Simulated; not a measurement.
# Cs on the Ca site in CsCaF₃: how the atoms around it move

Cs on the Ca site in CsCaF₃, a crystal with space group Pm3̄m: neutral, in a supercell of 60 atoms whose total spin moment was set to 1 μB. The atoms were relaxed with PBEsol.

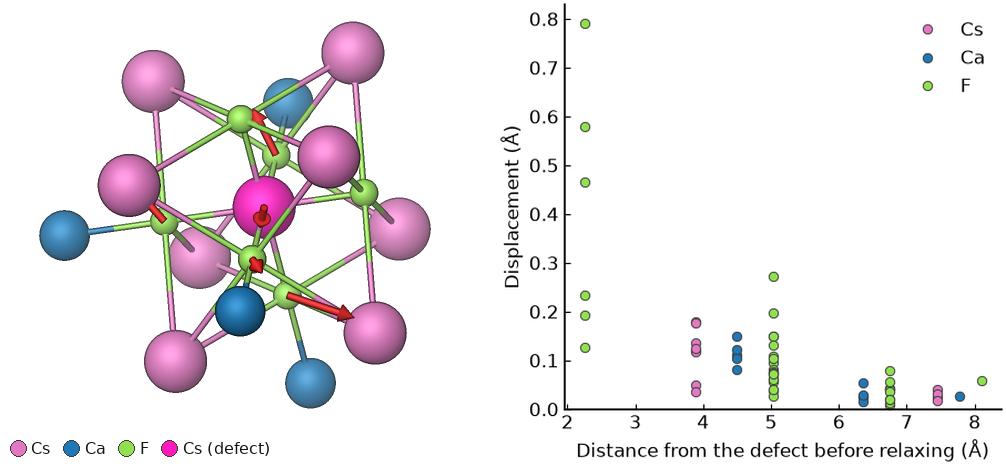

Left: the surroundings of the defect before relaxing, with arrows 2 times as long as the displacements. Right: how far each other atom moves.

The nearest neighbours of the Cs atom are six F. Their distance from it grows from 2.25 to 2.52 Å on average. They don't all do so alike: afterwards they lie between 2.41 and 2.60 Å away. Most of their motion is sideways. Cs itself leaves the site's centre by 0.37 Å. The largest displacement of another atom is 0.79 Å; beyond 4.5 Å, half the shortest distance between a defect and its periodic image, no atom moves by more than 0.28 Å.

Measured cost: 11 min on 4 threads of Arm Neoverse V1, shared host (relaxation of atoms, PBEsol, spin-polarised, Cs13Ca11F36, 60 atoms, k-mesh 1×1×1, cutoff 420 eV).
